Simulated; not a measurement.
**Relaxing CsCl-type MgTl, displaced supercell (54 atoms)**

Aim: bring CsCl-type MgTl, displaced supercell (54 atoms) to a nearby minimum of the energy and see what moves.

Method: Kohn-Sham DFT, PBE, PAW (set soft_2), plane waves.

The database entry behind the starting cell differs from later determinations by our own check (0.1 to 0.3 % short, probably kX units), so it need not match the best structure at ambient conditions.

## (1) Set-up

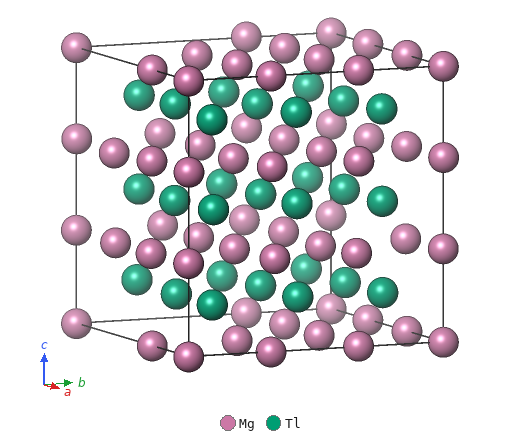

The cell as given, slightly off an axis (magnesium pink, thallium teal). Some periodic images of atoms are drawn too.

The cell holds 54 atoms: 27 Mg and 27 Tl. Cell: a = 10.884 Å, b = 10.884 Å, c = 10.884 Å, α = 90.0°, β = 90.0°, γ = 90.0°. It derives from MgTl (CsCl-type), repeated 3×3×3. CsCl-type MgTl (a = 3.628 Å), 3 x 3 x 3 conventional cells; every coordinate displaced by a Gaussian of 0.05 Å.

Before any run, some limits are plain. The electron count is odd and the run has no spin polarisation. Spin–orbit coupling is left out, which matters for the levels of the heavy elements.

## (2) Single point at the start

A single point comes first, to see the forces before anything moves.

input.yaml reads:

```yaml
crystal:
  lattice:
    - [10.884, 0.0, 0.0]
    - [0.0, 10.884, 0.0]
    - [0.0, 0.0, 10.884]
  atoms:
    - { symbol: Mg, position: [0.99818, 0.00122, 0.99788] }
    - { symbol: Tl, position: [0.1649, 0.16533, 0.1684] }
    - { symbol: Mg, position: [0.9981, 0.00076, 0.33646] }
    - { symbol: Tl, position: [0.16869, 0.1714, 0.49708] }
    - { symbol: Mg, position: [0.00042, 0.00117, 0.66768] }
    - { symbol: Tl, position: [0.16722, 0.17271, 0.83686] }
    - { symbol: Mg, position: [0.99371, 0.32635, 0.99804] }
    - { symbol: Tl, position: [0.15712, 0.503, 0.1628] }
    - { symbol: Mg, position: [0.00153, 0.33803, 0.3366] }
    - { symbol: Tl, position: [0.15754, 0.50119, 0.49623] }
    - { symbol: Mg, position: [0.99878, 0.32881, 0.66977] }
    - { symbol: Tl, position: [0.16553, 0.50618, 0.83102] }
    - { symbol: Mg, position: [0.00321, 0.66601, 0.00208] }
    - { symbol: Tl, position: [0.16292, 0.83093, 0.17121] }
    - { symbol: Mg, position: [0.00038, 0.65946, 0.33905] }
    - { symbol: Tl, position: [0.17013, 0.83296, 0.50336] }
    - { symbol: Mg, position: [0.00059, 0.66823, 0.67203] }
    - { symbol: Tl, position: [0.16949, 0.83575, 0.83438] }
    - { symbol: Mg, position: [0.33759, 0.99581, 0.99875] }
    - { symbol: Tl, position: [0.49976, 0.17232, 0.15684] }
    - { symbol: Mg, position: [0.33682, 0.00554, 0.33134] }
    - { symbol: Tl, position: [0.5022, 0.16471, 0.49633] }
    - { symbol: Mg, position: [0.33516, 0.00075, 0.65696] }
    - { symbol: Tl, position: [0.50101, 0.16725, 0.84603] }
    - { symbol: Mg, position: [0.32897, 0.32908, 0.99241] }
    - { symbol: Tl, position: [0.4973, 0.50432, 0.1692] }
    - { symbol: Mg, position: [0.3362, 0.33203, 0.33292] }
    - { symbol: Tl, position: [0.50158, 0.50257, 0.50085] }
    - { symbol: Mg, position: [0.33188, 0.33988, 0.66662] }
    - { symbol: Tl, position: [0.49147, 0.49369, 0.82771] }
    - { symbol: Mg, position: [0.33373, 0.67042, 0.00098] }
    - { symbol: Tl, position: [0.49824, 0.83616, 0.16282] }
    - { symbol: Mg, position: [0.33805, 0.66469, 0.33635] }
    - { symbol: Tl, position: [0.49607, 0.83337, 0.50052] }
    - { symbol: Mg, position: [0.33537, 0.66788, 0.66903] }
    - { symbol: Tl, position: [0.49311, 0.83168, 0.82013] }
    - { symbol: Mg, position: [0.66837, 0.00351, 0.99775] }
    - { symbol: Tl, position: [0.83533, 0.16561, 0.15794] }
    - { symbol: Mg, position: [0.67068, 0.9976, 0.33333] }
    - { symbol: Tl, position: [0.83159, 0.17179, 0.50262] }
    - { symbol: Mg, position: [0.6708, 0.00111, 0.6681] }
    - { symbol: Tl, position: [0.82966, 0.16687, 0.82841] }
    - { symbol: Mg, position: [0.67079, 0.33551, 0.99979] }
    - { symbol: Tl, position: [0.83904, 0.49967, 0.16978] }
    - { symbol: Mg, position: [0.66581, 0.32726, 0.33206] }
    - { symbol: Tl, position: [0.82832, 0.50132, 0.50657] }
    - { symbol: Mg, position: [0.6601, 0.32552, 0.65895] }
    - { symbol: Tl, position: [0.8312, 0.49701, 0.83845] }
    - { symbol: Mg, position: [0.66315, 0.66088, 0.0006] }
    - { symbol: Tl, position: [0.82655, 0.83845, 0.1658] }
    - { symbol: Mg, position: [0.67012, 0.6635, 0.32509] }
    - { symbol: Tl, position: [0.83501, 0.83361, 0.49788] }
    - { symbol: Mg, position: [0.66805, 0.66802, 0.66708] }
    - { symbol: Tl, position: [0.83153, 0.83286, 0.83261] }
kpoints:
  mp_grid: { grid: [2, 2, 2] }
hamiltonian:
  xc: pbe
scf:
  occupations: { method: methfessel_paxton, width: 0.15 }
output:
  forces: true
```

Run with:

```bash
$ dft run input.yaml --threads 4 --pin off --max-ram 8192MiB --backend cpu --events-out ev --progress --plain --runs-dir out
```

Numbers of over 12 decimals in the logs are rounded to 6 here.

Log:

```text
Engine: dft, aarch64-unknown-linux-gnu
Pseudopotentials: kind: paw
Pseudopotential: Mg, paw, valence charge 10, recommended cutoff 420 eV (normal), Mg.paw
Pseudopotential: Tl, paw, valence charge 13, recommended cutoff 420 eV (normal), Tl.paw
[... 5 lines on functional and potentials left out ...]
Crystal: 54 atoms, lattice volume = 1289.334 Å³
Basis set: ecut = 420 eV, 25269 PW (Γ), exchange–correlation on 150×150×150 points (8 copies of the dense FFT grid, shifted against one another)
Bands: 365, of which v1, the nominal top of the filled ones, is band 311 counted from 1 (310 counted from 0)
Symmetry: 1 space group operations
Space group: P1 (ITA 1), of the structure as read, at distance tolerance 1.1e-4 Å
k-points: 8
[... 5 lines on functional and potentials left out ...]
Initial density: superposition of atomic densities (neutral atoms: chi_scale 0, normalization atom), corrected by the library's trained network
Initial wavefunctions: pseudopotential atomic-orbital guess
Functional: x = pbe(κ = 0.804, μ = 0.219515), c = pbe(β = 0.066725)
SCF iter   1: F=—  HF=-360936.299917 eV  |F-HF|=—  |Δ(HF+E_count)|=         —  Δρ=1.48e-3  dr2=6.73e-2  ethr=1.77e-3  ⟨swp⟩=7.9  Hψ=13284  notcnv=0
preconditioner: auto → Kerker (q_TF=auto, 2.416 Å⁻¹)  [metal: Δε(μ)=0.078 eV  Ē_g=11.315 eV  σ=0.150 eV  W_gap=0.42  n_scr=304 (ndim 8)  ℏωp=20.8 eV  f_vac=0.000  D(μ)=10.70/eV (n_scr^D=32)]
SCF iter   2: F=—  HF=-360936.287741 eV  |F-HF|=—  |Δ(HF+E_count)|=   1.22e-2  S|Δr|=    0.00e0  Δρ=1.03e-3  dr2=3.19e-2  ethr=1.08e-5  ⟨swp⟩=1.5  Hψ=3398  notcnv=0
SCF iter   3: F=—  HF=-360936.277281 eV  |F-HF|=—  |Δ(HF+E_count)|=   1.05e-2  S|Δr|=    0.00e0  Δρ=2.12e-4  dr2=1.41e-3  ethr=5.13e-6  ⟨swp⟩=2.0  Hψ=3183  notcnv=0
SCF iter   4: F=—  HF=-360936.276823 eV  |F-HF|=—  |Δ(HF+E_count)|=   4.58e-4  S|Δr|=    0.00e0  Δρ=7.97e-5  dr2=8.72e-5  ethr=2.28e-7  ⟨swp⟩=2.0  Hψ=3794  notcnv=0
SCF iter   5: F=—  HF=-360936.275467 eV  |F-HF|=—  |Δ(HF+E_count)|=   1.36e-3  S|Δr|=    0.00e0  Δρ=1.50e-5  dr2=3.79e-6  ethr=1.40e-8  ⟨swp⟩=2.1  Hψ=3762  notcnv=0
SCF iter   6: F=—  HF=-360936.275467 eV  |F-HF|=—  |Δ(HF+E_count)|=   1.70e-7  S|Δr|=    0.00e0  Δρ=4.42e-6  dr2=2.54e-7  ethr=6.11e-10  ⟨swp⟩=2.2  Hψ=5073  notcnv=0
SCF iter   7: F=-360936.275467 eV  HF=-360936.275467 eV  |F-HF|=6.87e-9  |Δ(HF+E_count)|=   6.22e-8  S|Δr|=    0.00e0  Δρ=1.23e-6  dr2=2.36e-8  ethr=1.61e-11  ⟨swp⟩=3.6  Hψ=7986  notcnv=0
SCF 1 converged in 7 iterations: F = -360936.275467 eV  dr2 = 2.36e-8
  greatest PAW one-centre occupation: 1.000 electrons in one spin orbital (limit 2), on the Mg atom at site 34 (counted from 0), in its partial waves of l = 0
SCF converged after 7 iterations
Stability not checked: this state was not tested for a lower state beside it, because cold or Methfessel-Paxton smearing, or corrected tetrahedra, fill the levels in a way that the test cannot read (fill_not_monotonic; see scf.lower_state_search)
Free energy (F): -360936.275467 eV
Harris-Foulkes:  -360936.275467 eV  (|F-HF|=6.87e-9)
Internal energy: -360936.318857 eV  (E = F + TS)
E sigma→0 (E₀):  -360936.286314 eV
Entropy (-TS):   0.043390 eV (0.804 meV/atom)
Fermi energy:    9.339404 eV
Step filling:    the computed levels leave a gap of 0.0059 eV = 0.0 smearing widths at the electron count; against every level under it full and every level over it empty, smearing changes F+E_penalty+E_count by +8.191 meV and its σ→0 estimate by -2.656 meV
--- Per-component energies (eV) ---
  E_band       = -9002.739123
  E_kinetic    = 11070.605912
  E_local      = -65326.266192  (includes V_loc(G=0)·N_el)
  E_nonlocal   = 11133.594306
  E_hartree    = 23571.224023
  E_xc         = -7017.171851
  E_vxc        = -4859.615385  (∫ρ·V_xc dr)
  E_paw        = -282347.939845  (= ΣΔE_a)
  E_vpaw       = -8163.518093  (= ΣTr[D̂ρ^β])
  E_aug_tail   = 0.000838  (compensation charges beyond the density's cutoff)
  E_ewald      = -52020.366048
  E_smearing   = 0.043390  (= −TS)
  E_closure    = 0.000000  (closes the sum)
  Σ components = -360936.275467   (vs F -360936.275467, Δ=0.00e0)
--- Forces (eV/Å), atoms counted from 1 ---
  atom   1  Mg     0.09363830    -0.10030056    -0.02514781
  atom   2  Tl     0.03886147     0.05297794    -0.04088516
  atom   3  Mg     0.02632085     0.01618287    -0.01084197
  atom   4  Tl    -0.06925520    -0.09742688     0.11510014
  atom   5  Mg     0.08084747     0.01895506    -0.01932322
  atom   6  Tl    -0.00166742    -0.29202493    -0.22808518
  atom   7  Mg     0.15558465     0.15510533    -0.00631658
  atom   8  Tl     0.40493792    -0.20736699     0.04832686
  atom   9  Mg    -0.13094226    -0.18065463    -0.07851913
  atom  10  Tl     0.35302263    -0.01631105     0.25025593
  atom  11  Mg     0.05006180     0.13416219    -0.02084431
  atom  12  Tl    -0.07413873    -0.15205586     0.09553094
  atom  13  Mg    -0.17214728     0.16196742    -0.09274311
  atom  14  Tl     0.03613930     0.13371732     0.00312808
[...]
atom  53  Mg    -0.02381156    -0.03755078     0.05188320
  atom  54  Tl     0.00857963    -0.03757079     0.11377106
  max |Σ_I F_I| component: 1.73e-5 eV/Å
```

The job ended after 2 min (4 threads of Arm Neoverse N1, shared host; peak memory 6.4 GiB).

The column dr2 measures how far the density is from self-consistency, as an energy; F and HF (Harris–Foulkes) agree once it is small.

The program notes that it cut back its work space to fit the memory limit.

Numbers from this run:

```
free energy            : -360936.2755 eV
free energy per atom   : -6684.0051 eV/atom
SCF cycles             : 7
r.m.s. force component : 0.1452 eV/Å
longest force          : 0.5851 eV/Å
Fermi energy           : 9.339 eV
```

The r.m.s. force component of 0.15 eV/Å sets the starting point.

Length of the force by element:

```tsv
element	coordination	atoms	mean length of the force (eV/Å)	spread	least	most
Mg	all	27	0.183	0.0839	0.0327	0.391
Tl	all	27	0.254	0.145	0.0695	0.585
```

## (3) Relaxation

The atoms are relaxed in the fixed cell, aiming at the force tolerance of the input.

Changes to input.yaml since step 2:

```diff
@@ -15 +15,4 @@
   forces: true
+relax:
+  f_tol: 0.05
+  max_steps: 41
```

Log:

```text
[...]
Crystal: 54 atoms, lattice volume = 1289.334 Å³
Basis set: ecut = 420 eV, 25269 PW (Γ), exchange–correlation on 150×150×150 points (8 copies of the dense FFT grid, shifted against one another)
Bands: 373, of which v1, the nominal top of the filled ones, is band 311 counted from 1 (310 counted from 0)
Symmetry: 1 space group operations
[...]
k-points: 8
[...]
SCF iter   1: F=—  HF=-360936.301082 eV  |F-HF|=—  |Δ(HF+E_count)|=         —  Δρ=1.49e-3  dr2=6.75e-2  ethr=1.77e-3  ⟨swp⟩=7.1  Hψ=12900  notcnv=0
[...]
SCF iter   5: F=-360936.275466 eV  HF=-360936.275467 eV  |F-HF|=8.22e-7  |Δ(HF+E_count)|=   1.74e-5  S|Δr|=    0.00e0  Δρ=1.54e-5  dr2=3.78e-6  ethr=1.01e-8  ⟨swp⟩=4.0  Hψ=8515  notcnv=0
SCF 1 converged in 5 iterations: F = -360936.275466 eV  dr2 = 3.78e-6
[...]
relax step   1: F+E_penalty+E_count = -360936.27546639 eV  Δ(F+E_penalty+E_count) = +0.000e0 eV  max|allowed force component| = 5.789e-1 eV/Å  Δτ_max = 0.0000 Å  (5 SCF iters, dr2 threshold 6.25e-5 eV, accepted)
[...]
relax step   2: F+E_penalty+E_count = -360936.67617363 eV  Δ(F+E_penalty+E_count) = -4.007e-1 eV  max|allowed force component| = 7.533e-2 eV/Å  Δτ_max = 0.1602 Å  (6 SCF iters, dr2 threshold 2.09e-5 eV, accepted)
[...]
relax step   3: F+E_penalty+E_count = -360936.70755394 eV  Δ(F+E_penalty+E_count) = -3.138e-2 eV  max|allowed force component| = 3.842e-3 eV/Å  Δτ_max = 0.0618 Å  (8 SCF iters, accepted)
SCF converged after 8 iterations
[...]
Free energy (F): -360936.707554 eV
[...]
Internal energy: -360936.752350 eV  (E = F + TS)
E sigma→0 (E₀):  -360936.718753 eV
Entropy (-TS):   0.044796 eV (0.830 meV/atom)
Fermi energy:    9.341196 eV
[...]
--- Forces (eV/Å), atoms counted from 1 ---
  atom   1  Mg    -0.00047880     0.00014829     0.00067546
  atom   2  Tl     0.00007060    -0.00042391    -0.00207917
  atom   3  Mg     0.00009447     0.00007185    -0.00239003
  atom   4  Tl     0.00006003    -0.00045640    -0.00057179
  atom   5  Mg    -0.00046860     0.00003893    -0.00002509
  atom   6  Tl    -0.00085841     0.00046662     0.00129457
  atom   7  Mg     0.00138506     0.00345848     0.00116444
  atom   8  Tl     0.00006128     0.00000977     0.00143322
  atom   9  Mg    -0.00123154    -0.00166037    -0.00230756
  atom  10  Tl     0.00042195    -0.00039668    -0.00070641
  atom  11  Mg    -0.00107647     0.00205659    -0.00230450
  atom  12  Tl     0.00123515    -0.00181395    -0.00016854
  atom  13  Mg    -0.00092579    -0.00106161    -0.00054140
  atom  14  Tl     0.00216538    -0.00091396    -0.00283143
[...]
atom  53  Mg    -0.00091846    -0.00087372    -0.00133285
  atom  54  Tl     0.00142563     0.00079675    -0.00190081
  max |Σ_I F_I| component: 1.19e-5 eV/Å
--- Relaxed structure (3 steps of the walk, 3 accepted, 0 SCFs on fresh bases) ---
  F+E_penalty+E_count = -360936.70755394 eV   max|allowed force component| = 3.842e-3 eV/Å
  atoms:
    - { symbol: Mg, position: [0.999458, 0.000312844, 0.999474] }
    - { symbol: Tl, position: [0.165963, 0.166970, 0.166327] }
    - { symbol: Mg, position: [0.999355, 0.000243592, 0.333151] }
    - { symbol: Tl, position: [0.166139, 0.166988, 0.499525] }
[...]
- { symbol: Tl, position: [0.832610, 0.833521, 0.833031] }
```

Elapsed: 5.7 min, on 4 threads; peak memory 5.5 GiB.

The steps of the relaxation:

```tsv
step	energy less that of the first step (eV)	largest force component (eV/Å)
1	0.0000	0.5789
2	-0.4007	0.0753
3	-0.4321	0.0038
```

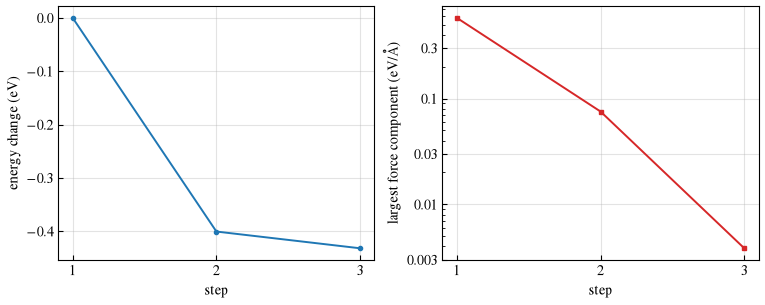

Energy and largest force along the relaxation.

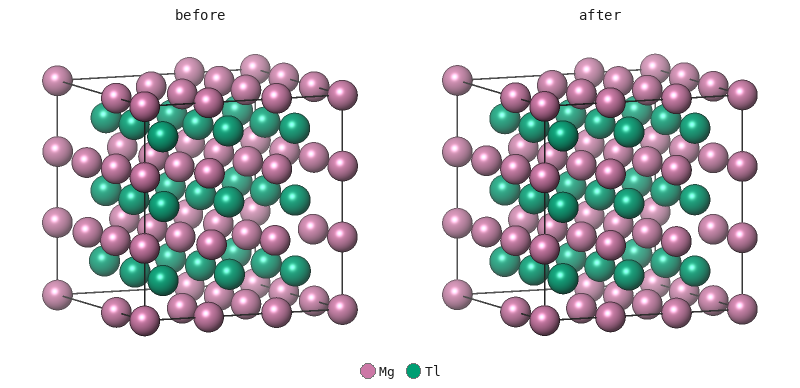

The structure before and after the relaxation, drawn at the same scale.

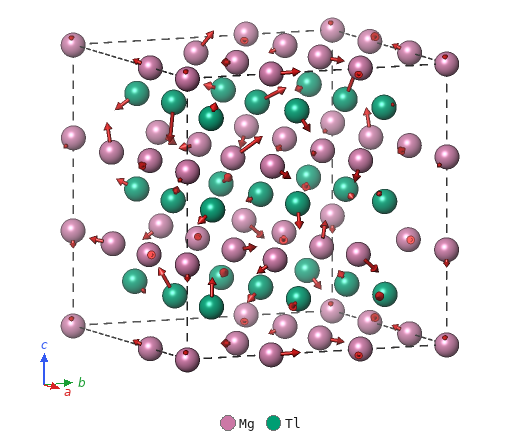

Displacements in the relaxation, exaggerated; the longest in the cell stands for 0.16 Å. Some periodic images of atoms are drawn too.

The atoms that moved most (Å):

```tsv
atom	dx	dy	dz	length
Tl36	0.070	0.023	0.137	0.155
Tl24	-0.018	-0.007	-0.146	0.147
Mg47	0.060	0.085	0.078	0.129
Tl30	0.084	0.071	0.056	0.123
Tl20	-0.004	-0.057	0.098	0.114
Tl8	0.097	-0.030	0.035	0.107
Tl10	0.093	-0.008	0.039	0.102
Mg15	-0.011	0.076	-0.063	0.100
```

The relaxation changed the energy by -8.00 meV/atom, and atoms moved by 0.075 Å r.m.s., 0.15 Å at most.

## (4) Structure statistics after relaxation

Bonds before and after, by the cutoffs listed below:

```tsv
pair	bonds before	bonds after	mean before (Å)	mean after (Å)	spread before (Å)	spread after (Å)
Mg-Mg	81	81	3.629	3.628	0.056	0.004
Mg-Tl	216	216	3.143	3.142	0.064	0.002
Tl-Tl	81	81	3.629	3.628	0.065	0.003
```

Density 7.95 g/cm³, 23.88 Å³ an atom.

g(r), total and by pair (bins of 0.2 Å):

```tsv
r (Å)	total	Mg-Mg	Mg-Tl	Tl-Tl
3.10	7.80	0.00	15.55	0.00
3.30	0.00	0.00	0.00	0.00
3.50	0.00	0.00	0.00	0.00
3.70	4.34	8.70	0.00	8.70
3.90	0.00	0.00	0.00	0.00
4.10	0.00	0.00	0.00	0.00
4.30	0.00	0.00	0.00	0.00
4.50	0.00	0.00	0.00	0.00
4.70	0.00	0.00	0.00	0.00
4.90	0.00	0.00	0.00	0.00
5.10	4.34	8.70	0.00	8.70
5.30	0.00	0.00	0.00	0.00
5.50	0.00	0.00	0.00	0.00
5.70	0.00	0.00	0.00	0.00
5.90	0.00	0.00	0.00	0.00
6.10	6.30	0.00	12.55	0.00
6.30	1.93	3.86	0.00	3.86
6.50	0.00	0.00	0.00	0.00
6.70	0.00	0.00	0.00	0.00
6.90	0.00	0.00	0.00	0.00
7.10	0.00	0.00	0.00	0.00
7.30	1.08	2.15	0.00	2.15
7.50	0.00	0.00	0.00	0.00
7.70	0.00	0.00	0.00	0.00
7.90	3.63	0.00	7.29	0.00
```

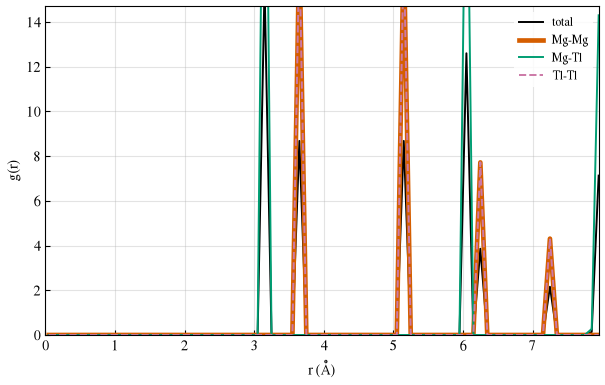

Pair distribution functions, with peaks cut at 14.

Neighbours by pair of elements; one cutoff, the widest of the pairs' first minima of g(r), serves all pairs of this metal (cutoffs were set anew for this text, so counts can differ from the run's own analysis):

```tsv
pair A-B	cutoff (Å)	bonds	mean length (Å)	spread (Å)	shortest (Å)	B about A	A about B
Mg-Mg	4.06	81	3.63	0.004	3.62	6	6
Mg-Tl	4.06	216	3.14	0.002	3.14	8	8
Tl-Tl	4.06	81	3.63	0.003	3.62	6	6
```

How many atoms have how many bonded neighbours:

```tsv
element	mean	14
Mg	14	27
Tl	14	27
```

Counting bonds as in the table, all Mg atoms have 14 and all Tl atoms have 14 bonded neighbours.

(Continued in part 2 of 2.)

[Logs are printed without paths, hosts, clocks, repeated set-up lines and the standing remarks that a program may print on its own settings, such as how far it seeks lower states.]

[Hosts, paths, dates, database ids (printed as entryN), source tags and the programs' standing remarks are cut or masked in the printed files.]
